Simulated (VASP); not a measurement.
Run report: GaP, single-point calculation

- system: GaP (2 atoms in the cell)
- method: Kohn-Sham DFT of a periodic cell, PBE, VASP PAW PBE potentials, hard, no spin polarisation (VASP 6.6.1)

The structure derives from an entry of the Crystallography Open Database. It belongs to a series of runs on one base structure; here: grid = ENCUT=400 k=5x5x5 ISMEAR=0 SIGMA=0.05 PREC=Accurate EDIFF=1e-07 LREAL=False ADDGRID=False LASPH=True; atoms moved at random by about 0.1 A.

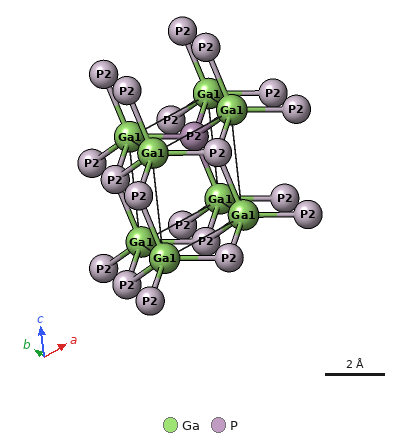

The structure (ball-and-stick view of the cell of the calculation, seen slightly off an axis; neighbours outside the cell are drawn fainter; atoms are numbered from 1 in the order of the input).

INCAR:
```
  PREC = Accurate
  ENCUT = 400
  EDIFF = 1E-7
  ISMEAR = 0
  SIGMA = 0.05
  LREAL = F
  LASPH = T
  NELM = 100
  ALGO = Normal
  ISIF = 2
  LWAVE = F
  LCHARG = F
  GGA = PE
  ADDGRID = F
```

KPOINTS:
```
regular mesh
0
Gamma
  5 5 5
```

POSCAR:
```
GaP
1.0
    0.0000000000      2.7252500000      2.7252500000
    2.7252500000      0.0000000000      2.7252500000
    2.7252500000      2.7252500000      0.0000000000
Ga P
1 1
Direct
    0.0157400000      0.0045280000      0.0066030000
    0.7279940000      0.7735060000      0.7539700000
```

Run as:
```bash
cat potpaw_PBE.64/Ga_h/POTCAR potpaw_PBE.64/P_h/POTCAR > POTCAR
mpirun -np 1 vasp_std > vasp.out
```

OSZICAR:
```
N       E                     dE             d eps       ncg     rms          rms(c)
DAV:   1     0.988898894967E+02    0.98890E+02   -0.78802E+03  1638   0.127E+03
DAV:   2    -0.465799285411E+01   -0.10355E+03   -0.10091E+03  1753   0.317E+02
DAV:   3    -0.915722967892E+01   -0.44992E+01   -0.44516E+01  2118   0.710E+01
DAV:   4    -0.926412645105E+01   -0.10690E+00   -0.10686E+00  2229   0.123E+01
DAV:   5    -0.926711841597E+01   -0.29920E-02   -0.29919E-02  2211   0.158E+00    0.312E+00
DAV:   6    -0.900134783831E+01    0.26577E+00   -0.54629E-01  2065   0.156E+01    0.166E+00
DAV:   7    -0.897198132295E+01    0.29367E-01   -0.13297E-01  1943   0.277E+00    0.692E-01
DAV:   8    -0.897206640310E+01   -0.85080E-04   -0.99155E-03  1928   0.122E+00    0.197E-01
DAV:   9    -0.897272550588E+01   -0.65910E-03   -0.15492E-03  2247   0.628E-01    0.835E-02
DAV:  10    -0.897286996683E+01   -0.14446E-03   -0.14282E-04  1843   0.164E-01    0.271E-02
DAV:  11    -0.897290401051E+01   -0.34044E-04   -0.54979E-05  1923   0.800E-02    0.642E-03
DAV:  12    -0.897290515878E+01   -0.11483E-05   -0.24174E-06  2298   0.144E-02    0.213E-03
DAV:  13    -0.897290514295E+01    0.15830E-07   -0.45553E-07  1878   0.862E-03
   1 F= -.89729051E+01 E0= -.89729051E+01  d E =-.895688E-17
```

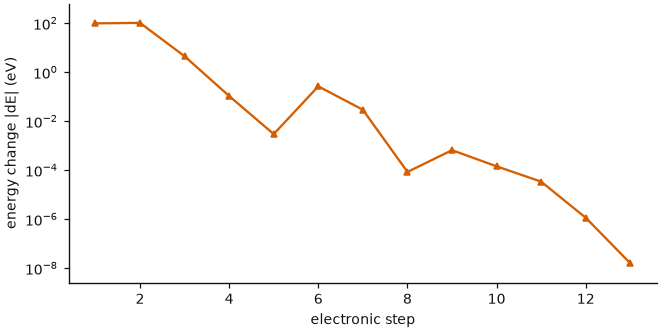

Convergence of the self-consistent field: energy change |dE| against the electronic step. It takes 13 electronic steps. The density is held fixed in the first few steps, and dE rises again when its update begins.

Parts of OUTCAR:
```
PREC = Accurate
   ENCUT = 400
   EDIFF = 1E-7
   ISMEAR = 0
   LREAL = F
   LASPH = T
   NELM = 100
   ISIF = 2
   GGA = PE

 Found     63 irreducible k-points:

 Following reciprocal coordinates:
            Coordinates               Weight
  0.000000  0.000000  0.000000      1.000000
  0.200000  0.000000  0.000000      2.000000
  0.000000  0.200000  0.000000      2.000000
  0.000000  0.000000  0.200000      2.000000
  0.200000  0.200000  0.200000      2.000000
  0.400000  0.000000  0.000000      2.000000
   k-points           NKPTS =     63   k-points in BZ     NKDIM =     63   number of bands    NBANDS=     13
   number of dos      NEDOS =    301   number of ions     NIONS =      2
   total plane-waves  NPLWV =  21952
   dimension x,y,z NGX =    28 NGY =   28 NGZ =   28
   dimension x,y,z NGXF=    56 NGYF=   56 NGZF=   56
   ions per type =               1   1
   NGX,Y,Z   is equivalent  to a cutoff of  12.08, 12.08, 12.08 a.u.
   NGXF,Y,Z  is equivalent  to a cutoff of  24.16, 24.16, 24.16 a.u.
 SYSTEM =  unknown system
   PREC   = accura    normal or accurate (medium, high low for compatibility)
   ISTART =      0    job   : 0-new  1-cont  2-samecut
   ICHARG =      2    charge: 1-file 2-atom 10-const
   ISPIN  =      1    spin polarized calculation?
   LNONCOLLINEAR =      F non collinear calculations
   LSORBIT =      F    spin-orbit coupling
   LASPH  =      T    aspherical Exc in radial PAW
   ENCUT  =  400.0 eV  29.40 Ry    5.42 a.u.   6.29  6.29  6.29*2*pi/ulx,y,z
   NELM   =    100;   NELMIN=  2; NELMDL= -5     # of ELM steps
   EDIFF  = 0.1E-06   stopping-criterion for ELM
   LREAL  =      F    real-space projection
   EDIFFG = 0.1E-05   stopping-criterion for IOM
   NSW    =      0    number of steps for IOM
   IBRION =     -1    ionic relax: 0-MD 1-quasi-New 2-CG
   NFREE  =      0    steps in history (QN), initial steepest desc. (CG)
   ISIF   =      2    stress and relaxation
   ISYM   =      2    0-nonsym 1-usesym 2-fastsym
   POTIM  = 0.5000    time-step for ionic-motion
   TEBEG  =    0.0;   TEEND  =   0.0 temperature during run
   PSTRESS=    0.0 pullay stress
   NELECT =      18.0000    total number of electrons
   NUPDOWN=      -1.0000    fix difference up-down
   EMIN   =  10.00;   EMAX   =-10.00  energy-range for DOS
   EFERMI =   0.00;   METHOD = LEGACY
   ISMEAR =     0;   SIGMA  =   0.05  broadening in eV -4-tet -1-fermi 0-gaus
   EFERMI_NEDOS =   21; number of points for ismear=-14 and -15
   IALGO  =     38    algorithm
   IMIX   =      4    mixing-type and parameters
     AMIX     =   0.40;   BMIX     =  1.00
     AMIX_MAG =   1.60;   BMIX_MAG =  1.00
  volume/ion in A,a.u.               =      20.24       136.59
  Fermi-wavevector in a.u.,A,eV,Ry     =   1.249538  2.361284 21.243377  1.561344
  Thomas-Fermi vector in A             =   2.383574
   LORBIT       =      0    0 simple, 1 ext, 2 COOP (PROOUT), +10 PAW based schemes
   GGA     = PE    functional components
   LHFCALC =     F    Hartree Fock is set to
   AEXX    =    0.0000 exact exchange contribution
   IVDW    =     0    specifies the selected vdW correction
   LEPSILON=     F    determine dielectric tensor
   LRPA    =     F    only Hartree local field effects (RPA)
 non-spin polarized calculation
 Gauss-broadening in eV      SIGMA  =   0.05
  energy-cutoff  :      400.00
  volume of cell :       40.48
 maximum number of plane-waves:       745
 NGX is ok and might be reduce to    28
   NGX = 13   NGY = 13   NGZ = 13

 number of electron      18.0000007 magnetization

 Free energy of the ion-electron system (eV)
  ---------------------------------------------------
  ext. energy  EPLUGINS =         0.00000000
  ---------------------------------------------------
  free energy    TOTEN  =        -8.97290514 eV

  energy without entropy =       -8.97290514  energy(sigma->0) =       -8.97290514

 E-fermi :   6.2052     XC(G=0):  -9.8175     alpha+bet :-11.7485

 val. band max:        5.9274598954   @ k =   0.0000   0.0000   0.0000
 cond. band min:       7.1063036908   @ k =   0.4000   0.0000   0.4000
 fundamental gap:      1.1788437954
 Fermi energy:         6.2052084272

 k-point     1 :       0.0000    0.0000    0.0000
  band No.  band energies     occupation
      1      -8.9834      2.00000
      2      -8.9405      2.00000
      3      -8.9283      2.00000
      4      -8.8447      2.00000
      5      -8.8439      2.00000
      6      -6.8715      2.00000
      7       5.1672      2.00000
      8       5.7407      2.00000
      9       5.9275      2.00000
     10       7.4459      0.00000
     11       9.3466      0.00000
     12       9.4160      0.00000
     13       9.8151      0.00000

 k-point     2 :       0.2000    0.0000    0.0000
  band No.  band energies     occupation
      1      -9.0064      2.00000
      2      -8.9255      2.00000
      3      -8.9159      2.00000
      4      -8.8456      2.00000
      5      -8.8447      2.00000
      6      -6.3556      2.00000
      7       2.2953      2.00000
      8       5.1425      2.00000
      9       5.3587      2.00000
     10       8.1565      0.00000
     11      10.1559      0.00000
     12      10.3515      0.00000
     13      11.1283      0.00000

 k-point     3 :       0.0000    0.2000    0.0000
  band No.  band energies     occupation
      1      -8.9951      2.00000
      2      -8.9422      2.00000
      3      -8.9254      2.00000
      4      -8.8442      2.00000
      5      -8.8433      2.00000
      6      -6.3757      2.00000
      7       2.7720      2.00000
      8       4.7813      2.00000
      9       5.3676      2.00000
     10       7.8289      0.00000
     11       9.8849      0.00000
     12      10.4773      0.00000
     13      11.2124      0.00000

 k-point     4 :       0.0000    0.0000    0.2000
  band No.  band energies     occupation
      1      -8.9961      2.00000
      2      -8.9418      2.00000
      3      -8.9196      2.00000
      4      -8.8450      2.00000
      5      -8.8431      2.00000
      6      -6.3682      2.00000
      7       2.5800      2.00000
      8       4.8541      2.00000
      9       5.4468      2.00000
     10       7.9462      0.00000
     11       9.9071      0.00000
     12      10.5003      0.00000
     13      11.1982      0.00000

 k-point     5 :       0.2000    0.2000    0.2000
  band No.  band energies     occupation
      1      -8.9951      2.00000
      2      -8.9421      2.00000
      3      -8.9261      2.00000
      4      -8.8441      2.00000
      5      -8.8433      2.00000
      6      -6.3765      2.00000
      7       2.7932      2.00000
      8       4.7823      2.00000
      9       5.3498      2.00000
     10       7.8157      0.00000
     11       9.8884      0.00000
     12      10.4661      0.00000
     13      11.2159      0.00000

 k-point     6 :       0.4000    0.0000    0.0000
  band No.  band energies     occupation
      1      -9.0406      2.00000
      2      -8.9089      2.00000
      3      -8.9031      2.00000
      4      -8.8419      2.00000
      5      -8.8404      2.00000
      6      -5.0520      2.00000
      7      -0.8339      2.00000
      8       4.5123      2.00000
      9       4.7552      2.00000
     10       7.6111      0.00000
     11      10.3811      0.00000
     12      10.7469      0.00000
     13      13.8650      0.00000

 [... further k-points ...]

------------------------ aborting loop because EDIFF is reached ----------------------------------------

  FORCE on cell =-STRESS in cart. coord.  units (eV):
  Direction    XX          YY          ZZ          XY          YZ          ZX
  --------------------------------------------------------------------------------------
  -------------------------------------------------------------------------------------
  Total        0.5354720      0.4207195      0.5267137     -0.5247055      0.4900799     -0.9227540
  in kB       21.1932881     16.6515307     20.8466462    -20.7671643     19.3967276    -36.5214043
  external PRESSURE =      19.5638216 kB  Pullay stress =       0.0000000 kB

 VOLUME and BASIS-vectors are now :
 -----------------------------------------------------------------------------
  energy-cutoff  :      400.00
  volume of cell :       40.48
      direct lattice vectors                 reciprocal lattice vectors
     0.000000000  2.725250000  2.725250000    -0.183469406  0.183469406  0.183469406
     2.725250000  0.000000000  2.725250000     0.183469406 -0.183469406  0.183469406
     2.725250000  2.725250000  0.000000000     0.183469406  0.183469406 -0.183469406

 POSITION                                       TOTAL-FORCE (eV/Angst)
 -----------------------------------------------------------------------------------
      0.03033      0.06089      0.05524         0.641447     -1.186378     -0.684967
      4.16275      4.03872      4.09196        -0.641447      1.186378      0.684967
 -----------------------------------------------------------------------------------
    total drift:                                0.003454     -0.001994     -0.000819

  FREE ENERGIE OF THE ION-ELECTRON SYSTEM (eV)
  ---------------------------------------------------
  free  energy   TOTEN  =        -8.9729051429 eV

  energy  without entropy=       -8.9729051429  energy(sigma->0) =       -8.97290514
```

CONTCAR:
```
GaP
   1.00000000000000
     0.0000000000000000    2.7252500000000000    2.7252500000000000
     2.7252500000000000    0.0000000000000000    2.7252500000000000
     2.7252500000000000    2.7252500000000000    0.0000000000000000
  Ga              P
     1     1
Direct
     0.0157400000000010    0.0045280000000005    0.0066029999999984
     0.7279940000000025    0.7735059999999976    0.7539700000000025

  0.00000000E+00  0.00000000E+00  0.00000000E+00
  0.00000000E+00  0.00000000E+00  0.00000000E+00
```

Key numbers:

```tsv
quantity	value
outcome	converged
space group (tolerance 0.01 Å)	Cm (8)
electrons treated	18
free energy	−8.9729 eV
Fermi energy	6.205 eV
gap on the k-point mesh	1.18 eV
pressure	1.96 GPa
largest force (length of the vector)	1.513 eV/Å
hardware	1 thread of Intel Xeon (Sapphire Rapids), 64 GiB of memory available, shared host
wall time	15 s
peak memory	0.16 GiB
```

Notes:

Settings chosen away from the usual ones: grid = ENCUT=400 k=5x5x5 ISMEAR=0 SIGMA=0.05 PREC=Accurate EDIFF=1e-07 LREAL=False ADDGRID=False LASPH=True; atoms moved at random by about 0.1 A. The settings depart from the standard set-up of this series, which can bear on the numbers.
